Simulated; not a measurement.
# HBr: crystal structure

HBr, orthorhombic, space group Cmc2₁ (No. 36), with a = 6.611 Å, b = 5.314 Å and c = 5.192 Å. This is the relaxed structure, by PBEsol.

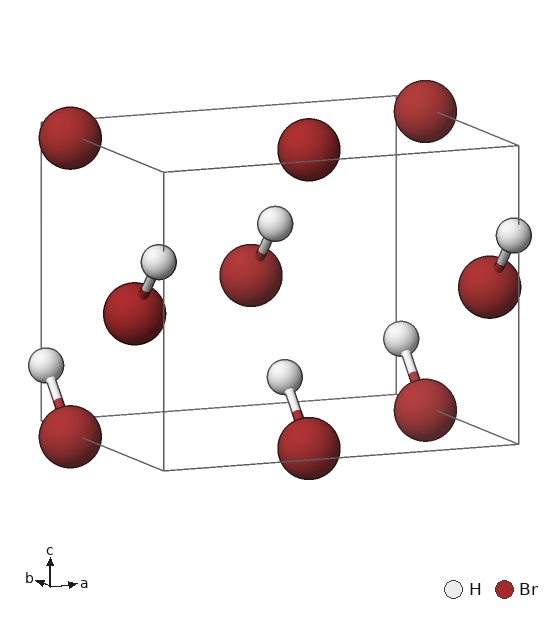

The frame is the conventional cell. Atoms beyond the cell are drawn where they complete the neighbours of those inside.

**How many Br atoms surround each H, and how far away?** One Br, 1.50 Å away.

**And seen from Br: to which atoms is it bound?** To one H.

**Which formula do these two numbers give?** Each H has 1 bonds to Br and each Br has 1 to H, so there is 1/1 = 1 Br for each H: HBr.

The run says nothing on whether this crystal structure is the stable one.

Run time: 42 s on 1 thread of Arm Neoverse V2, shared host (cell relaxation, PBEsol, HBr, 4 atoms, k-mesh 7×7×5, cutoff 420 eV).
